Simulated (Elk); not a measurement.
## Fixed-spin-moment curve of VRu

Aim: the energy of VRu as a function of its total spin moment.

Calculated with Elk 11.2.3 (patched build); PBEsol; all-electron APW+lo, Dirac cores, scalar-relativistic bands.

### 1. Set-up

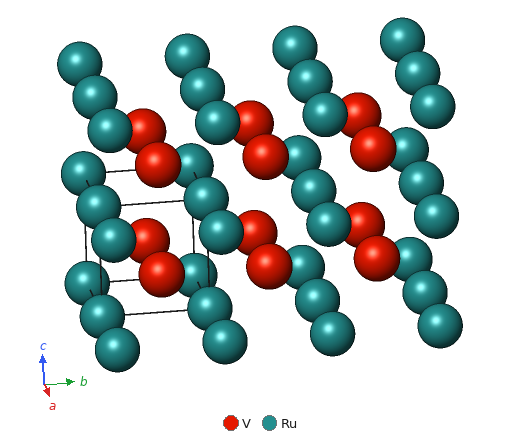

The starting structure, seen slightly off an axis (vanadium red, ruthenium teal). 2×3×2 cells are drawn. Some periodic images of atoms are drawn too.

### 2. Unconstrained state

The free run shows where the moment settles by itself and gives the state from which the held runs start.

Moments are seeded by fields in the spheres (the last three columns under atoms), set against the wanted direction and reduced each loop.

The input, elk.in:

```
tasks
  0

xctype
  22

rgkmax
  7.0

nempty
  12

swidth
  0.005

reducebf
  0.5

epsengy
  1e-05

maxscl
  120

lmaxi
  2

spinpol
  .true.

sppath
  './'

avec
  5.56335371090 0.00000000000 0.00000000000
  0.00000000000 5.56335371090 0.00000000000
  0.00000000000 0.00000000000 5.90728386558

atoms
  2
  'V.in'
  1
  0.5000000000 0.5000000000 0.5000000000   0.000000 0.000000 -0.075000
  'Ru.in'
  1
  0.0000000000 0.0000000000 0.0000000000   0.000000 0.000000 -0.075000

ngridk
  8 8 8
```

Started as:

```sh
$ OMP_NUM_THREADS=2 elk
```

Numbers of over 12 decimals in the logs are rounded to 6 here.

What it wrote:

```text
Info(gndstate): no moment of its own; a second start begins; STATE.OUT holds the state before
Info(gndstate): the second start gave no lower state; one of another order, or behind a
 stronger field, isn't excluded

--- INFO.OUT ---
┌─────────────────────────┐
│ Elk code version 11.2.3 │
└─────────────────────────┘

All units are atomic (Hartree, Bohr, etc.)

┌─────────────────────────────────────────────────┐
│ Ground-state run starting from atomic densities │
└─────────────────────────────────────────────────┘

Lattice vectors :
   5.563353711       0.000000000       0.000000000
   0.000000000       5.563353711       0.000000000
   0.000000000       0.000000000       5.907283866

Reciprocal lattice vectors :
   1.129388069       0.000000000       0.000000000
   0.000000000       1.129388069       0.000000000
   0.000000000       0.000000000       1.063633550

Unit cell volume      :    182.8357789
Brillouin zone volume :    1.356683112

Muffin-tin inner radius fraction :   0.1000000000E-01

Nuclei treated as point charges

Species : 1 (V)
 parameters loaded from : V.in
 name : vanadium
 nuclear charge    :   -23.00000000
 electronic charge :    23.00000000
 atomic mass :    92860.67382
 muffin-tin radius :    2.337261094
 number of radial points in muffin-tin :    993
 inner part over the whole radius :   0.9998351046E-02
 number on inner part of muffin-tin    :    699
 approximate nuclear radius :   0.6897515165E-04
 number of mesh points to nuclear radius :    327
 atomic positions (lattice), magnetic fields (Cartesian) :
  1 :   0.00000000  0.00000000  0.00000000    0.00000000  0.00000000 -0.07500000

Species : 2 (Ru)
 parameters loaded from : Ru.in
 name : ruthenium
 nuclear charge    :   -44.00000000
 electronic charge :    44.00000000
 atomic mass :    184239.3393
 muffin-tin radius :    2.532032852
 number of radial points in muffin-tin :   1193
 inner part over the whole radius :   0.9906992562E-02
 number on inner part of muffin-tin    :    848
 approximate nuclear radius :   0.8462081736E-04
 number of mesh points to nuclear radius :    422
 atomic positions (lattice), magnetic fields (Cartesian) :
  1 :   0.50000000  0.50000000  0.50000000    0.00000000  0.00000000 -0.07500000

Total number of atoms per unit cell :    2
Total muffin-tin volume :    121.4804024
 ratio of muffin-tin to unit cell volume :   0.6644235781

Spin treatment :
 spin-polarised
 global magnetic field (Cartesian) :    0.000000000       0.000000000       0.000000000
 collinear magnetisation in z-direction

Number of Bravais lattice symmetries :   16
Number of crystal symmetries         :   16
Crystal has inversion symmetry
Real symmetric eigensolver will be used

k-point grid :      8     8     8
k-point offset :    0.000000000       0.000000000       0.000000000
k-point set is reduced with full crystal symmetry group
Total number of k-points :       75

Muffin-tin radius times maximum |G+k| :    7.000000000
 using average radius
Maximum |G+k| for APW functions       :    2.875160168
Maximum (1/2)|G+k|²                   :    4.133272997
Maximum |G| for potential and density :    12.00000000
Constant for pseudocharge density :    8
 order of it for each species :   15  15
 order of it for pair densities of each species (exact exchange by exxq0 0: 15) :    9  11
Radial integration step length :    1

G-vector grid sizes :     24    24    24
Number of G-vectors :     5355

Maximum angular momentum used for
 APW functions            :    8
 outer part of muffin-tin :    6
 inner part of muffin-tin :    2

Total nuclear charge    :   -67.00000000
Total core charge       :    38.00000000
Total valence charge    :    29.00000000
Total excess charge     :    0.000000000
Total electronic charge :    67.00000000

Effective Wigner radius, rₛ :   0.8668938555

Number of empty states         :     24
Total number of valence states :     78
Total number of core states    :     38

Third-order local-orbitals added for an l without core states : T
Total number of local-orbitals :     36

Exchange-correlation functional :     22     0     0
 PBEsol, Phys. Rev. Lett. 100, 136406 (2008)
 gradient requirement :    1
 generalised gradient approximation (GGA)

Smearing type :    3
 Fermi-Dirac
Smearing width :   0.5000000000E-02
Effective electronic temperature (K) :    1578.875124

Mixing type :    3
 Broyden mixing, J. Phys. A: Math. Gen. 17, L317 (1984)

Kohn-Sham potential initialised from atomic data

┌──────────────────────────────┐
│ Self-consistent loop started │
└──────────────────────────────┘

┌─────────────────┐
│ Loop number : 1 │
└─────────────────┘

Energies :
 Fermi                       :     0.285810
 sum of occupied eigenvalues :     -3253.6730581253
 electron kinetic            :      5661.0152095008
 core electron kinetic       :      5455.0839441095
 Coulomb                     :     -10963.605309454
 Coulomb potential           :     -8697.9739988158
 nuclear-nuclear             :     -758.95172282702
 electron-nuclear            :     -11737.069146097
 Hartree                     :      1532.4155594695
 Madelung                    :     -6614.6183100462
 xc potential                :     -216.65272331796
 xc effective B-field        :    -0.20217538379311E-01
 external B-field            :      0.000000
 exchange                    :     -171.57330617597
 correlation                 :     -3.815503
 electron entropic           :    -0.49876018326597E-02
 total energy                :     -5477.9838970298
 (external B-field energy excluded from total)

Density of states at Fermi energy :    60.76594372
 (states/Hartree/unit cell)

Estimated indirect band gap :   0.5384133325E-04
 from k-point 2 to k-point 1
Estimated direct band gap   :   0.1465449290E-02
 at k-point 50

Charges :
 core                        :    38.00000000
 valence                     :    29.00000000
 interstitial                :    2.832884192
 muffin-tins (core leakage)
  species : 1 (V)
   atom 1                    :    22.22290839     ( -0.2205398264E-06)
  species : 2 (Ru)
   atom 1                    :    41.94420742     ( -0.2602032723E-06)
 total in muffin-tins        :    64.16711581
 total calculated charge     :    67.00014171
 total charge                :    67.00000000
 error                       :   0.1417121615E-03

Moments :
 interstitial                :  -0.5869576030E-02
 muffin-tins
  species : 1 (V)
   atom 1                    :   0.8380308674
  species : 2 (Ru)
   atom 1                    :   0.6642872145
 total in muffin-tins        :    1.502318082
 total moment                :    1.496448506

┌─────────────────┐
│ Loop number : 2 │
└─────────────────┘

Energies :
 Fermi                       :     0.287051
 sum of occupied eigenvalues :     -3253.7885822347
 electron kinetic            :      5659.8959011080
 core electron kinetic       :      5453.6853129022
 Coulomb                     :     -10963.950744938
 Coulomb potential           :     -8697.5277384690
 nuclear-nuclear             :     -758.95172282702
 electron-nuclear            :     -11738.229249801
 Hartree                     :      1533.2302276900
 Madelung                    :     -6615.1868757036
 xc potential                :     -216.09974877086
 xc effective B-field        :    -0.19637098611599E-01
 external B-field            :      0.000000
 exchange                    :     -171.58341791592
 correlation                 :     -3.815657
 electron entropic           :    -0.50273122313275E-02
 total energy                :     -5479.4589462711
 (external B-field energy excluded from total)

Density of states at Fermi energy :    61.36008267
 (states/Hartree/unit cell)

Estimated indirect band gap :   0.3892335403E-03
 from k-point 64 to k-point 1
Estimated direct band gap   :   0.1841917970E-02
 at k-point 50

Charges :
 core                        :    38.00000000
 valence                     :    29.00000000
 interstitial                :    2.825587943
 muffin-tins (core leakage)
  species : 1 (V)
   atom 1                    :    22.14564763     ( -0.2205387215E-06)
  species : 2 (Ru)
   atom 1                    :    42.02876443     ( -0.2605043470E-06)
 total in muffin-tins        :    64.17441206
 total calculated charge     :    67.00015300
 total charge                :    67.00000000
 error                       :   0.1530019085E-03

Moments :
 interstitial                :  -0.6811639683E-02
 muffin-tins
  species : 1 (V)
   atom 1                    :   0.8229849213
  species : 2 (Ru)
   atom 1                    :   0.6564679511
 total in muffin-tins        :    1.479452872
 total moment                :    1.472641233

RMS change in Kohn-Sham potential (target) :    5.164561694     (  0.1000000000E-05)
Absolute change in total energy (target)   :    1.475049241     (  0.1000000000E-04)

[... loops 3 to 53 left out ...]

┌──────────────────┐
│ Loop number : 54 │
└──────────────────┘

Energies :
 Fermi                       :     0.410730
 sum of occupied eigenvalues :     -3250.4449625554
 electron kinetic            :      5670.2778120634
 core electron kinetic       :      5455.7154493718
 Coulomb                     :     -10972.248070379
 Coulomb potential           :     -8689.7948707885
 nuclear-nuclear             :     -758.95172282702
 electron-nuclear            :     -11763.080034743
 Hartree                     :      1549.7836871906
 Madelung                    :     -6627.3506349850
 xc potential                :     -230.92790383018
 xc effective B-field        :    -0.64300626547913E-10
 external B-field            :      0.000000
 exchange                    :     -172.11242861029
 correlation                 :     -3.818474
 electron entropic           :    -0.65445610610787E-02
 total energy                :     -5477.9077055475
 (external B-field energy excluded from total)

Density of states at Fermi energy :    80.47841579
 (states/Hartree/unit cell)

Estimated indirect band gap :   0.4137384573E-03
 from k-point 47 to k-point 67
Estimated direct band gap   :   0.9240557902E-02
 at k-point 33

Charges :
 core                        :    38.00000000
 valence                     :    29.00000000
 interstitial                :    2.518297831
 muffin-tins (core leakage)
  species : 1 (V)
   atom 1                    :    21.54375296     ( -0.2205508647E-06)
  species : 2 (Ru)
   atom 1                    :    42.93794921     ( -0.2664999990E-06)
 total in muffin-tins        :    64.48170217
 total calculated charge     :    67.00022742
 total charge                :    67.00000000
 error                       :   0.2274154930E-03

Moments :
 interstitial                :   0.6751728892E-05
 muffin-tins
  species : 1 (V)
   atom 1                    :   0.5567754847E-04
  species : 2 (Ru)
   atom 1                    :  -0.1697318828E-04
 total in muffin-tins        :   0.3870436019E-04
 total moment                :   0.4545608908E-04

RMS change in Kohn-Sham potential (target) :   0.1508575672E-06 (  0.1000000000E-05)
Absolute change in total energy (target)   :   0.6474729162E-05 (  0.1000000000E-04)

Convergence targets achieved

┌──────────────────┐
│ Loop number : 55 │
└──────────────────┘

Energies :
 Fermi                       :     0.410730
 sum of occupied eigenvalues :     -3250.4449625360
 electron kinetic            :      5670.2778120377
 core electron kinetic       :      5455.7154494010
 Coulomb                     :     -10972.248070320
 Coulomb potential           :     -8689.7948709347
 nuclear-nuclear             :     -758.95172282702
 electron-nuclear            :     -11763.080034472
 Hartree                     :      1549.7836869788
 Madelung                    :     -6627.3506348525
 xc potential                :     -230.92790363887
 xc effective B-field        :    -0.64106065919965E-10
 external B-field            :      0.000000
 exchange                    :     -172.11242860833
 correlation                 :     -3.818474
 electron entropic           :    -0.65445610663190E-02
 total energy                :     -5477.9077055119
 (external B-field energy excluded from total)

Density of states at Fermi energy :    80.47841589
 (states/Hartree/unit cell)

Estimated indirect band gap :   0.4137374077E-03
 from k-point 47 to k-point 67
Estimated direct band gap   :   0.9240560192E-02
 at k-point 33

Charges :
 core                        :    38.00000000
 valence                     :    29.00000000
 interstitial                :    2.518297832
 muffin-tins (core leakage)
  species : 1 (V)
   atom 1                    :    21.54375298     ( -0.2205502518E-06)
  species : 2 (Ru)
   atom 1                    :    42.93794919     ( -0.2664993133E-06)
 total in muffin-tins        :    64.48170217
 total calculated charge     :    67.00022742
 total charge                :    67.00000000
 error                       :   0.2274154893E-03

Moments :
 interstitial                :   0.6735836959E-05
 muffin-tins
  species : 1 (V)
   atom 1                    :   0.5561036380E-04
  species : 2 (Ru)
   atom 1                    :  -0.1690997914E-04
 total in muffin-tins        :   0.3870038466E-04
 total moment                :   0.4543622162E-04

┌──────────────────────────────┐
│ Self-consistent loop stopped │
└──────────────────────────────┘

Wrote STATE.OUT
```

Run time: 5.9 min. Hardware: 2 threads of Arm Neoverse V2, shared host; peak memory 0.15 GiB; 12 min of CPU time.

The moments died away, and this build then starts once more from a stronger push, within the same count of loops. That gave no lower state.

Spin moment in the muffin-tin sphere by atom:

| atom | spin moment in the muffin-tin sphere (μB) |
| --- | --- |
| V1 | 0.0001 |
| Ru2 | 0.0000 |

Numbers from this step:

* final state: non-magnetic

After 55 cycles the seed has died away: no moment is left.

[end of part 1 of 2]

[Logs and program files are shortened in this print: banners, set-up blocks, solver, clock and traceback lines can be left out without a mark of their own.]

[Logs are printed without paths, hosts, clocks, repeated set-up lines and the standing remarks that a program may print on its own settings, such as how far it seeks lower states.]

[Hosts, paths, dates, database ids (printed as entryN), source tags and the programs' standing remarks are cut or masked in the printed files.]

[Where a cell is said to come from a database of computed structures, the database is the Materials Project.]
